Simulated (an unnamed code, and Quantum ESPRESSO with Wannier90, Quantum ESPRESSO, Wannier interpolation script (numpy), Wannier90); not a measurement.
**Do two codes agree on the Hall response of TiNb?**

Aim: run one cell of TiNb through two programs and see how far the Hall conductivities agree.

Program: unnamed code, and Quantum ESPRESSO with Wannier90. Level of theory: PBE, plane waves, spinors with spin–orbit coupling; Wannier interpolation. Results are calculated unless marked as measured.

## 1. The starting structure

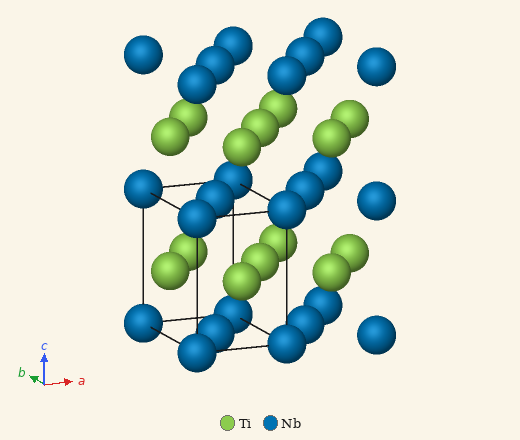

The starting structure, seen slightly off an axis (titanium green, niobium blue). 2×1×2 cells are drawn. This picture shows the conventional cell, with its axes. Some periodic images of atoms are drawn too.

The cell is taken from the Materials Project. The cell comes from a database of computed structures and need not be a phase that has been made.

## 2. Self-consistent run, the unnamed code

Without spin–orbit coupling the spin Hall conductivity of a non-magnetic crystal vanishes, so the run uses two-component states. It also sets the energy scale for the windows of the Wannier step. A path through the zone is solved too, as a test for the model.

File input.yaml:

```yaml
crystal:
  lattice:
    - [1.64100443, -2.31804545, 0.0]
    - [1.64100443, 2.31804545, 0.0]
    - [0.0, 0.0, 4.64594597]
  atoms:
    - { symbol: Ti, position: [0.5, 0.5, 0.5] }
    - { symbol: Nb, position: [0.0, 0.0, 0.0] }
kpoints:
  mp_grid: { grid: [8, 8, 5] }
  band_path:
    path:
      - [0.0, 0.0, 0.0]
      - [-0.5, 0.5, 0.0]
      - [-0.3752897728, 0.6247102272, 0.0]
      - [0.3752897728, 0.3752897728, 0.0]
      - [0.0, 0.0, 0.0]
      - [0.0, 0.0, 0.5]
    npoints: 15
scf:
  occupations: { method: fermi_dirac, width: 0.05 }
  n_extra_bands: 29
  max_iter: 120
  lower_state_search: "off"
hamiltonian:
  xc: pbe
  pseudopotentials: { kind: nc_fr }
magnetization:
  noncollinear: true
  spin_orbit: true
basis:
  ecutwfc: 910.0
output:
  write_bands: true
  eigenvalues: true
checkpoint:
  write: ck
```

Command:

```bash
dft run input.yaml --threads 4 --pin off --max-ram 9216MiB --backend cpu --events-out ev --progress --plain --runs-dir out
```

Numbers of over 12 decimals in the logs are rounded to 6 here.

Log:

```text
Warning: basis.ecutwfc = 910 eV is below the records' recommended 1142.878222 eV, and the density's cutoff is lower with it unless basis.ecutrho_ratio is high enough to keep the records' density cutoff: compare with a run at a higher cutoff
scf.n_extra_bands = 29 over 25 filled bands (N_el = 25.0): the run solves 54 bands
Engine: dft, aarch64-unknown-linux-gnu
Pseudopotentials: kind: nc_fr
[...]
k-point 0: bands = [... 21 lower, 14.4904, 16.3552, 16.3552, 16.3707, 16.3707, 16.4235, 16.4235, 17.3131, ... 25 higher]
  k-point 1: bands = [... 21 lower, 14.6029, 16.2241, 16.2241, 16.2583, 16.2583, 16.6102, 16.6102, 16.6845, ... 25 higher]
  k-point 2: bands = [... 21 lower, 14.8527, 15.5210, 15.5210, 15.8888, 15.8888, 16.1905, 16.1905, 17.5402, ... 25 higher]
  k-point 62: bands = [... 21 lower, 13.9989, 15.0960, 15.0960, 15.9420, 15.9420, 17.3819, 17.3819, 17.4591, ... 25 higher]
[key lines of the parts left out:]
SCF converged after 9 iterations
Magnetization: |M| = 0.0000 μB,  M = (+0.0000, +0.0000, +0.0000) μB
Free energy (F): -3309.775074 eV
Fermi energy:    15.642819 eV
```

Wall time 23 s (4 threads of Arm Neoverse V2, shared host); peak memory 0.77 GiB; 91 s of CPU time.

Numbers from this step:

- Fermi energy: 15.64 eV

The run, held to time reversal, converged; its Fermi energy lies at 15.64 eV on this program's zero.

The cutoff lies under the one recommended for these potentials, to save time; total energies need not be converged at it.

## 3. Overlaps and projections

The dense sums are done on a tight-binding model made from this coarse mesh. The frozen window covers the Fermi energy, where the model has to be best; the outer window reaches high to give the trial orbitals states to project on.

Trial orbitals: Ti 4s, Ti 4p, Ti 3d, Nb 5s, Nb 5p and Nb 4d (36 spinor functions). The windows are counted from the Fermi energy of the run before: outer to 36.7 eV above it, frozen to 3.0 eV.

input.yaml, the sections that differ from step 2:

```yaml
kpoints:
  mp_grid: { grid: [8, 8, 5] }
checkpoint:
  read: ck
  post_process_only: true
output:
  wannier:
    kmesh: [5, 5, 3]
    projections:
      - { species: Ti, l: s, shell: 4 }
      - { species: Ti, l: p, shell: 4 }
      - { species: Ti, l: d, shell: 3 }
      - { species: Nb, l: s, shell: 5 }
      - { species: Nb, l: p, shell: 5 }
      - { species: Nb, l: d, shell: 4 }
    seedname: w
    disentanglement: { window: [9.56, 52.31], frozen_window: [9.56, 18.64] }
# crystal, scf, hamiltonian, magnetization, basis: as in step 2
```

Log:

```text
[...]
Ti: the file doesn't list 4p, so it is added from the neutral free atom
Nb: the file doesn't list 5p, so it is added from the neutral free atom
[...]
Crystal: 2 atoms, lattice volume = 35.346 Å³
Basis set: ecut = 910 eV, 2157 PW (Γ)
Bands: 54, of which v1, the nominal top of the filled ones, is band 25 counted from 1 (24 counted from 0)
Symmetry: 8 space group operations + 8 with time reversal
[...]
--- Band table (eV; the first three rows and the last of 63) ---
  k-point 0: bands = [... 21 lower, 14.4904, 16.3552, 16.3552, 16.3707, 16.3707, 16.4235, 16.4235, 17.3131, ... 25 higher]
  k-point 1: bands = [... 21 lower, 14.6029, 16.2241, 16.2241, 16.2583, 16.2583, 16.6102, 16.6102, 16.6845, ... 25 higher]
  k-point 2: bands = [... 21 lower, 14.8527, 15.5210, 15.5210, 15.8888, 15.8888, 16.1905, 16.1905, 17.5402, ... 25 higher]
  k-point 62: bands = [... 21 lower, 13.9989, 15.0960, 15.0960, 15.9420, 15.9420, 17.3819, 17.3819, 17.4591, ... 25 higher]
[key lines of the parts left out:]
Magnetization: |M| = 0.0000 μB,  M = (+0.0000, +0.0000, +0.0000) μB
Free energy (F): -3309.775074 eV
Fermi energy:    15.642819 eV
```

It took 73 s on 4 threads; peak memory 1.2 GiB; 4.7 min of CPU time.

The run warns that some states missed the solver's threshold; the test on the path below shows whether that reached the model.

The run wrote the overlaps, projections and energies for the next step.

## 4. Sums over the zone

The spin Berry curvature peaks sharply where spin–orbit coupling splits states near the Fermi energy, so the sum is repeated on finer meshes, and a temperature smooths the occupation step.

A script picks the subspace from the projections, lowers the spread by a short descent, and takes spin and orbital operators from the orthonormalised projections. Pairs of states closer than 0.02 eV are damped in the spin and orbital sums (the key broadening serves the optics alone). Meshes are rounded to multiples of the Wannier mesh, and the results are averaged over the point group, which imposes its zeros and equalities. The tops of the windows are set anew from the energies on the Wannier mesh. The key l_leaves_out drops the listed p shells from the orbital operator. 

File berry.in:

```
seed = w
model = projections
fermi_energy = 15.64282
temperature = 100
threads = 4
electrons = 9
meshes = 25 25 15  50 50 30  75 75 45
reduce_mesh = true
outer_window = 9.56 51.66
frozen_window = 9.56 18.64
subspace_iterations = 15
spread_steps = 150
start = atomic
l_leaves_out = 2 5  # p shells of the metals
broadening = 0.2
bands_file = bands.tsv
path = 0 0 0  -0.5 0.5 0  -0.37528977 0.62471023 0  0.37528977 0.37528977 0  0 0 0  0 0 0.5
check_window = 1.5
```

Command:

```bash
python berry.py berry.in
```

Log:

```text
Wannier interpolation of Berry-phase quantities

 bands 86, functions 36, k-points 75 (5 5 3), neighbours 8
 states in the outer window: 60 to 68; frozen: 10 to 20
 subspace: Omega_I = 33.4985 A^2 after 15 iterations; least singular value of the projections 3.32e-02; spread descent 150 steps; share on the trial orbitals 0.9863
 total spread 40.8364 A^2
   n      centre (A)                     spread (A^2)
   1    0.8624    0.0002    2.3232     1.1890
   2    2.4178    0.0002    2.3227     1.1889
   3    1.6410    0.5125    2.8568     1.2413
   4    1.6409   -0.4933    1.7663     1.2430
   5    2.4197    0.0001    2.3233     1.1890
   6    0.8640    0.0002    2.3227     1.1893
[...]
sums are averaged over 16 operations of the point group (8 with time reversal)
 Fermi level of the model for 9 electrons at 100 K: 15.6452 eV (+2 meV from the typed one)

 bands on the path within 1.5 eV of the Fermi level: miss against the run's own, r.m.s. 24.2 meV, largest 118 meV (1060 levels)
 model ready after 23 s

 anomalous Hall conductivity at the Fermi level (S/cm)
   mesh            T = 0: yz          zx          xy    |  T: yz          zx          xy       seconds   points summed
   25   25   15          0.0         0.0         0.0  |         0.0         0.0         0.0       6.1      9375
   50   50   30          0.0         0.0         0.0  |         0.0         0.0         0.0       8.8     13950
   75   75   45          0.0         0.0         0.0  |         0.0         0.0         0.0      23.7     38400
 mesh 25 25 15: spin Hall z:xy x:yz y:zx     -47.7     178.4       6.2; orbital    4034.6    4413.3    1821.1; Nernst   0.000   0.000   0.000
 mesh 50 50 30: spin Hall z:xy x:yz y:zx     -60.8     157.1     -25.0; orbital    3982.9    4506.7    1849.1; Nernst   0.000   0.000   0.000
 mesh 75 75 45: spin Hall z:xy x:yz y:zx     -53.9     188.3      14.6; orbital    3954.7    4518.9    1850.7; Nernst   0.000   0.000   0.000
 largest part removed by the averaging on the shifted mesh 25 25 15 (noise of model and mesh): ahc 25, shc 37, ohc 311

 at the Fermi level, T = 100 K: states below 9.000, density of states 3.747 /eV a cell
[...]
plasma energies xx yy zz (eV):    6.873    6.295    6.107
[...]
spin Hall conductivity ((hbar/e) S/cm); rows current, columns field
   x         0.0        0.0        0.0
             0.0        0.0      188.3
             0.0     -173.8        0.0
   y         0.0        0.0      -13.2
             0.0        0.0        0.0
            14.6        0.0        0.0
   z         0.0      -53.9        0.0
            27.5        0.0        0.0
             0.0        0.0        0.0
 orbital (atom-centred) Hall conductivity ((hbar/e) S/cm); rows current, columns field
   x         0.0        0.0        0.0
             0.0        0.0     4518.9
             0.0    -4128.0        0.0
   y         0.0        0.0    -2975.2
             0.0        0.0        0.0
          1850.7        0.0        0.0
   z         0.0     3954.7        0.0
         -6013.4        0.0        0.0
             0.0        0.0        0.0
[...]
done after 62 s
```

The job ended after 62 s (4 threads; peak memory 0.43 GiB).

The model follows the run's bands within 1.5 eV of the Fermi energy to 24 meV r.m.s. and 118 meV at worst, inside the 50 and 400 meV that were set as limits.

On the meshes from coarse to fine the spin Hall component z:xy at 100 K reads -48, -61 and -54 (hbar/e) S/cm. The last step changes it by about 13 %, so the sum is not converged.

T = 100 K, mesh [75, 75, 45]. Spin Hall conductivity against shift of the Fermi energy, zero at the neutral filling; values in (hbar/e) S/cm:

```csv
shift of the Fermi energy (eV),z:xy,x:yz,y:zx
-1.4,70.3,46.8,15.5
-1.2,258,229,205
-1.0,89.4,182,128
-0.8,-68,-20.6,-108
-0.6,-362,-131,-47.1
-0.4,-94.6,-135,75.1
-0.2,-106,-510,168
0.0,-53.9,188,14.6
0.2,-163,15.8,-83
0.4,-423,-84.5,1.6
0.6,-209,-75.0,-58.4
0.8,-415,-292,-319
1.0,-258,-298,-334
1.2,-200,-239,-197
1.4,-224,-230,-197
```

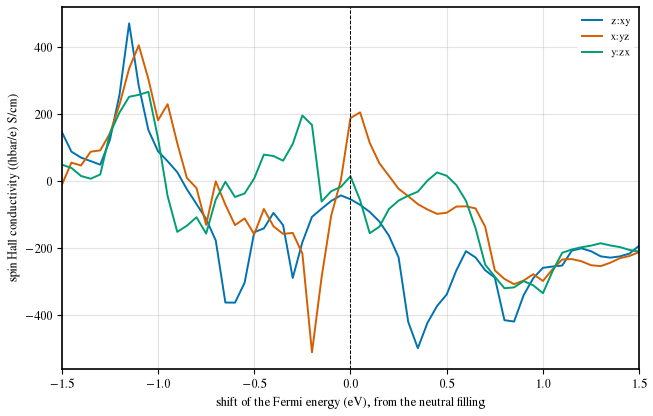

Spin Hall conductivity, plotted against shift of the Fermi energy.

## 5. SCF on spinors, Quantum ESPRESSO

The second program starts from the same cell.

File scf.in:

```
&control
  calculation = 'scf', prefix = 'w', outdir = './tmp', pseudo_dir = './pseudo'
/
&system
  ibrav = 0, nat = 2, ntyp = 2
  ecutwfc = 57
  occupations = 'smearing', smearing = 'mv', degauss = 0.009996
  nbnd = 55
  noncolin = .true., lspinorb = .true.
/
&electrons
  conv_thr = 1e-09, mixing_beta = 0.4, mixing_mode = 'plain', electron_maxstep = 100
/
CELL_PARAMETERS angstrom
 1.64100443 -2.31804545 0.00000000
 1.64100443 2.31804545 0.00000000
 0.00000000 0.00000000 4.64594597
ATOMIC_SPECIES
 Ti 1.0 Ti.upf
 Nb 1.0 Nb.upf
ATOMIC_POSITIONS crystal
 Ti 0.50000000 0.50000000 0.50000000
 Nb 0.00000000 0.00000000 0.00000000
K_POINTS automatic
 8 8 5 0 0 0
```

Command:

```bash
OMP_NUM_THREADS=1 mpirun -n 4 pw.x -nk 4 -in scf.in > scf.out
```

Log:

```text
[excerpt: banner, timings and solver notes left out]
Program PWSCF v.7.5 starts
     bravais-lattice index     =            0
     lattice parameter (alat)  =       5.3670  a.u.
     unit-cell volume          =     238.5242 (a.u.)^3
     number of atoms/cell      =            2
     number of atomic types    =            2
     number of electrons       =        25.00
     number of Kohn-Sham states=           55
[...]
Called by electrons:
     Called by c_bands:
     Called by *egterg:
     Called by h_psi:
     General routines
     Parallel routines
=------------------------------------------------------------------------------=
   JOB DONE.
=------------------------------------------------------------------------------=
=------------------------------------------------------------------------------=
   JOB DONE.
=------------------------------------------------------------------------------=
[key lines of the parts left out:]
!    total energy              =    -243.23975001 Ry
the Fermi energy is    15.6497 ev
convergence has been achieved in  12 iterations
```

This step gave:

* Fermi energy: 15.65 eV

The run, held to time reversal, converged; its Fermi energy lies at 15.65 eV on this program's zero.

## 6. Non-self-consistent run

This interface needs every point of a uniform mesh, without symmetry, and many empty states for the outer window.

File nscf.in:

```
&control
  calculation = 'nscf', prefix = 'w', outdir = './tmp', pseudo_dir = './pseudo', verbosity = 'low'
/
&system
  ibrav = 0, nat = 2, ntyp = 2
  ecutwfc = 57
  occupations = 'smearing', smearing = 'mv', degauss = 0.009996
  nbnd = 90
  noncolin = .true., lspinorb = .true.
  nosym = .true., noinv = .true.
/
&electrons
  conv_thr = 1e-09, mixing_beta = 0.4, mixing_mode = 'plain', electron_maxstep = 100, diago_full_acc = .true.
/
CELL_PARAMETERS angstrom
 1.64100443 -2.31804545 0.00000000
 1.64100443 2.31804545 0.00000000
 0.00000000 0.00000000 4.64594597
ATOMIC_SPECIES
 Ti 1.0 Ti.upf
 Nb 1.0 Nb.upf
ATOMIC_POSITIONS crystal
 Ti 0.50000000 0.50000000 0.50000000
 Nb 0.00000000 0.00000000 0.00000000
K_POINTS crystal
75
 0.0000000000 0.0000000000 0.0000000000 0.01333333
 0.0000000000 0.0000000000 0.3333333333 0.01333333
 0.0000000000 0.0000000000 0.6666666667 0.01333333
 ... (the rest of the uniform mesh)
```

Command:

```bash
OMP_NUM_THREADS=1 mpirun -n 4 pw.x -nk 4 -in nscf.in > nscf.out
```

Log:

```text
[excerpt: banner, timings and solver notes left out]
[banner, memory and clock lines left out]
     bravais-lattice index     =            0
     lattice parameter (alat)  =       5.3670  a.u.
     unit-cell volume          =     238.5242 (a.u.)^3
     number of atoms/cell      =            2
     number of atomic types    =            2
     number of electrons       =        25.00
     number of Kohn-Sham states=           90
     kinetic-energy cutoff     =      57.0000  Ry
     charge density cutoff     =     228.0000  Ry
[...]
38.1465  38.1465  41.0314  41.0314  41.6331  41.6331  41.6696  41.6696
    42.3622  42.3622  44.7721  44.7721  44.9403  44.9403  45.2263  45.2263
    48.1290  48.1290  48.3004  48.3004  49.5201  49.5201  50.1951  50.1951
    52.2065  52.2065  52.3450  52.3450  52.4966  52.4966  54.8737  54.8737
    57.0984  57.0984
     the Fermi energy is    15.6881 ev
     (compare with:    15.6497 eV, computed in scf)
     XML data file, pseudopotentials, collected wavefunctions
```

## 7. The interface to Wannier90

Overlaps between neighbouring points give spreads and the position operator; the spin matrices serve the spin current.

File pw2wan.in:

```
&inputpp
  outdir = './tmp', prefix = 'w', seedname = 'w'
  write_mmn = .true., write_amn = .true., write_spn = .true., spn_formatted = .true.
/
```

Command:

```bash
OMP_NUM_THREADS=1 mpirun -n 4 pw2wannier90.x -in pw2wan.in > pw2wannier90.out
```

Log:

```text
[excerpt: banner, timings and solver notes left out]
[banner, memory and clock lines left out]
     Reading nscf_save data
     ./tmp/w.save/
     IMPORTANT: XC functional enforced from input :
     Exchange-correlation= PBE
                           (   1   4   3   4   0   0   0)
     Any further DFT definition will be discarded
     Please, verify this is what you really want
     Reading collected, re-writing distributed wavefunctions
      Spin CASE ( non-collinear )
  Wannier mode is: standalone
  -----------------
  *** Reading nnkp
  -----------------
[...]
0.577796    0.000000    0.817916  1  1  1    1.000000
[... cut ...]
  *** Compute  A projections
  Number of local k points =       75
  AMN calculated
  ---------------
  *** Compute  M
  ---------------
  Number of local k points =       75
  MMN calculated
  ------------------
  *** Compute  Spin
  ------------------
  Number of local k points =       75
  SPIN calculated
  *** Orbital terms are not computed
  *** SHC terms are not computed
  ----------------
  *** Write bands
  ----------------
  *** Plot info is not printed
  *** Parity info is not printed
  ------------
  *** Stop pp
  ------------
     Internal routines:
     Internal routines:
```

## 8. Wannier90

The subspace is chosen for smoothness across the zone with the frozen states kept; with no localisation steps the functions are the projections of the trial orbitals on that subspace.

File w.win:

```
num_wann = 36
num_bands = 74
exclude_bands = 1-16
dis_win_max = 55.51
dis_froz_max = 18.65
dis_num_iter = 100
dis_conv_tol = 1e-7
dis_mix_ratio = 0.8
num_iter = 0
conv_tol = 1e-6
conv_window = 4
num_print_cycles = 50
guiding_centres = true
spinors = true
spn_formatted = true
write_u_matrices = true
begin projections
f=0.500000,0.500000,0.500000:s;p;d
f=0.000000,0.000000,0.000000:s;p;d
end projections
begin unit_cell_cart
ang
 1.64100443 -2.31804545 0.00000000
 1.64100443 2.31804545 0.00000000
 0.00000000 0.00000000 4.64594597
end unit_cell_cart
begin atoms_frac
Ti 0.50000000 0.50000000 0.50000000
Nb 0.00000000 0.00000000 0.00000000
end atoms_frac
mp_grid = 5 5 3
begin kpoints
 0.0000000000 0.0000000000 0.0000000000
 0.0000000000 0.0000000000 0.3333333333
 0.0000000000 0.0000000000 0.6666666667
 ... (the rest of the uniform mesh)
end kpoints
```

Command:

```bash
OMP_NUM_THREADS=1 mpirun -n 4 wannier90.x w > wannier90.out
```

Log:

```text
[excerpt: banners, tables of k-points and intermediate centres left out]
                                    SYSTEM
                                    ------
                              Lattice Vectors (Ang)
                    a_1     1.641004  -2.318045   0.000000
                    a_2     1.641004   2.318045   0.000000
                    a_3     0.000000   0.000000   4.645946
                   Unit Cell Volume:      35.34564  (Ang^3)
                        Reciprocal-Space Vectors (Ang^-1)
                    b_1     1.914433  -1.355277   0.000000
[...]
 All done: wannier90 exiting
```

Wannier90's subspace iteration was stopped at its cap, which is common practice; the check of the interpolation is the first test of the model.

This step gave:

```
gauge-invariant spread : 31.56 Å²
diagonal spread        : 3.13e-4 Å²
off-diagonal spread    : 22.77 Å²
total spread           : 54.33 Å²
```

Interpolated by postw90 (geninterp) along a path through the zone, the model misses the run's bands near the Fermi energy by 24 meV r.m.s. (94 meV at most).

(Part 1 of 2 ends here.)

[Logs and program files are shortened in this print: banners, set-up blocks, solver, clock and traceback lines can be left out without a mark of their own.]

[Logs are printed without paths, hosts, clocks, repeated set-up lines and the standing remarks that a program may print on its own settings, such as how far it seeks lower states.]

[Hosts, paths, dates, database ids (printed as entryN), source tags and the programs' standing remarks are cut or masked in the printed files.]

[Where a cell is said to come from a database of computed structures, the database is the Materials Project.]

[Lattice constants of own cells that a recipe calls measured were typed without a cited source.]
